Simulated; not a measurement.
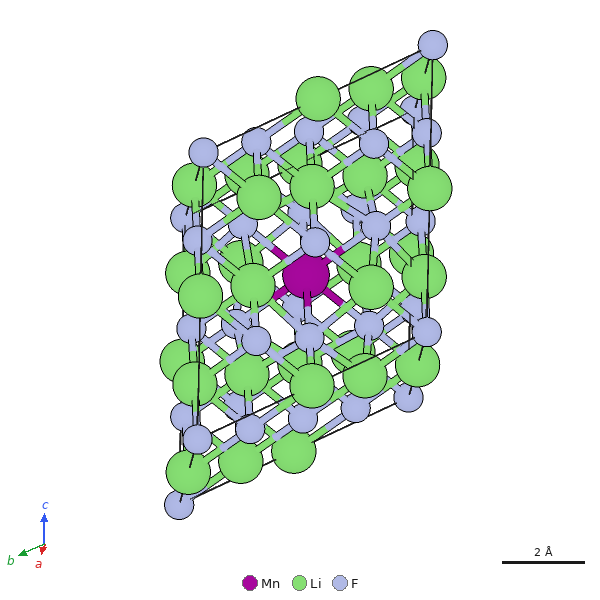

This ball-and-stick model is shown from a general direction. The wireframe shows the supercell. The host is LiF, in a cell of 32 sites, and the cell carries a charge of -1.

### Where does the cell differ from the host, and how?

Manganese on a lithium site (a substitutional impurity). It is bonded to six F in an octahedral arrangement at about 2.3 Å.

Calculation details: DFT PBE, scalar-relativistic, plane waves, PAW; plane waves up to 420 eV, the zone sampled with 2×2×2 points, Gaussian smearing of 0.01 eV, collinear spins.

### Does the defect carry a magnetic moment?

Yes, a net moment of 5.0 μB per cell in this solution, though bands are partly filled on the k-mesh, so it needn't be a moment of the defect.

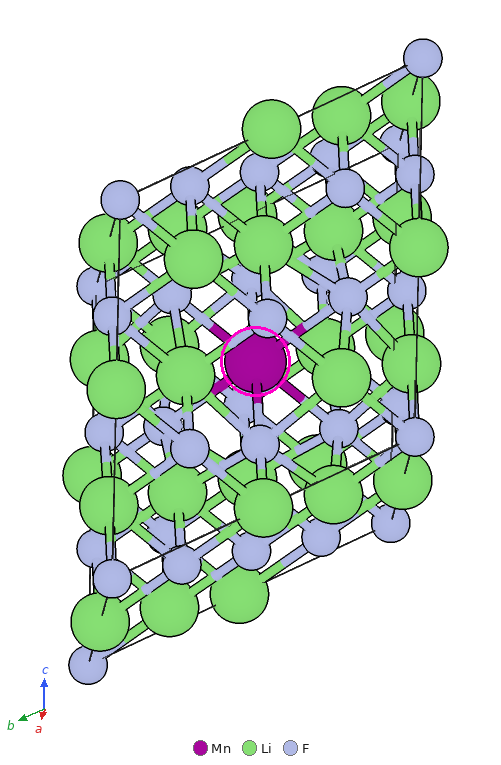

The same cell with a ring at the defect's site.

The atoms were relaxed in the host's cell with DFT PBE, scalar-relativistic, plane waves, PAW.

Timing: the PBE relaxation behind this (32 atoms in its input) took 7 s (wall time) on 4 threads of AMD EPYC 9R45 (Zen 5), with a peak memory of 1 GiB. The machine was shared with other jobs. The program was a development build.
